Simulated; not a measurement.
System: RbCaH3 (Pm-3m).

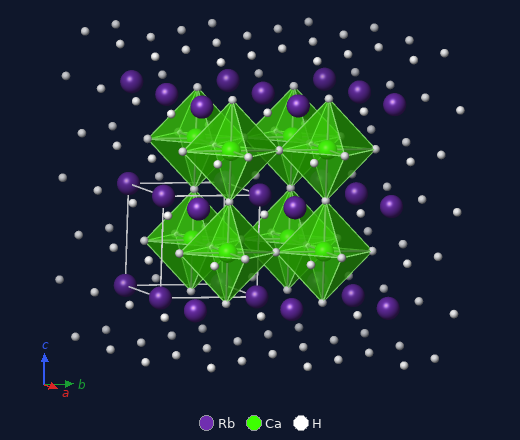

The structure (rubidium purple, calcium green, hydrogen white). 2×2×2 cells are drawn. Some periodic images of atoms are drawn too.

The structure is cubic, space group Pm-3m (No. 221). The conventional cell has a = 4.547 Å, b = 4.547 Å, c = 4.547 Å, α = 90.00°, β = 90.00°, γ = 90.00°. Nearest to Rb lie 12 H at 3.22 Å. Ca has 6 H at 2.27 Å nearest. H has 2 Ca at 2.27 Å and 8 H at 3.22 Å and 4 Rb at 3.22 Å nearest. Farther neighbours are not listed.

```cif
data_structure
_symmetry_space_group_name_H-M 'P 1'
_symmetry_Int_Tables_number 1
_cell_length_a 4.5470
_cell_length_b 4.5470
_cell_length_c 4.5470
_cell_angle_alpha 90.000
_cell_angle_beta 90.000
_cell_angle_gamma 90.000
_cell_volume 94.01
loop_
_atom_site_label
_atom_site_type_symbol
_atom_site_fract_x
_atom_site_fract_y
_atom_site_fract_z
_atom_site_occupancy
Rb1 Rb 0.00000 0.00000 0.00000 1
Ca2 Ca 0.50000 0.50000 0.50000 1
H3 H 0.00000 0.50000 0.50000 1
H4 H 0.50000 0.00000 0.50000 1
H5 H 0.50000 0.50000 0.00000 1
```

The cell and positions come from the Crystallography Open Database and are kept as given unless a step says otherwise. PAW set soft_2, made with PBE.

Gaps computed with an electronic-structure code without a self-energy: LDA 2.93 eV, PBE 3.28 eV, PBE+SOC 3.27 eV and DDH-PBE0 5.72 eV. The mean ε∞ by PBE perturbation theory is 3.14.

Q: Estimate the G0W0@PBE gap with 4×4×4 mesh, 603 empty bands, screening to 200 eV, default PAW files.

About 5.74 eV: on its mesh the run moves the gap from 3.28 eV by +2.46 eV. A band edge moves to another state on the way. Among the scalar-relativistic levels given, DDH-PBE0 is nearest (−0.02 eV). One-shot corrections scale roughly with one over ε∞, here 0.32. Bands and cutoff are finite, so the gap is not at the basis limit. The miss can reach some tenths of an eV and take either sign; the mesh is an error of its own. This is the ideal cubic cell; many perovskites, halides above all, are cubic only on average, and local tilts or off-centring can widen the gap. The many-body steps are scalar-relativistic: spin-orbit coupling is not in them.

Measured cost of this study's runs, whether or not they are used above (RbCaH3, 5 atoms, cutoff 420 eV), all on 1 × NVIDIA H100 80GB HBM3 (shared by up to 3 runs) with 3 threads of AMD EPYC 7R13 (Zen 3), shared host:

| run | level | k-mesh | empty bands | screening cutoff | frequencies | wall time |
| --- | --- | --- | --- | --- | --- | --- |
| SCF and bands | PBE | 6×6×6 | – | – | – | 9.3 s |
| G0W0 | PBE | 4×4×4 | 603 | 200 eV | contour deformation | 18 s |
| SCF and bands | PBE, spin-orbit | 6×6×6 | – | – | – | 5.3 s |
| dielectric response | PBE | 6×6×6 | – | – | – | 4.5 s |
| SCF and bands | LDA | 6×6×6 | – | – | – | 3.5 s |
| SCF and bands | dielectric-dependent PBE0 | 4×4×4 | – | – | – | 18 s |

[Paths, hosts, dates, memory and timing lines, banners, echoed tables and standing remarks are left out of the program output.]

[Logs are printed without paths, hosts, clocks, repeated set-up lines and the standing remarks that a program may print on its own settings, such as how far it seeks lower states.]

[Runs of the session that timed out or met a known fault of the program may be left out.]

[Cells called generated may have been cut or substituted from an entry of the Crystallography Open Database or the Materials Project.]

[Hosts, paths, dates, database ids (printed as entryN), source tags and the programs' standing remarks are cut or masked in the printed files.]
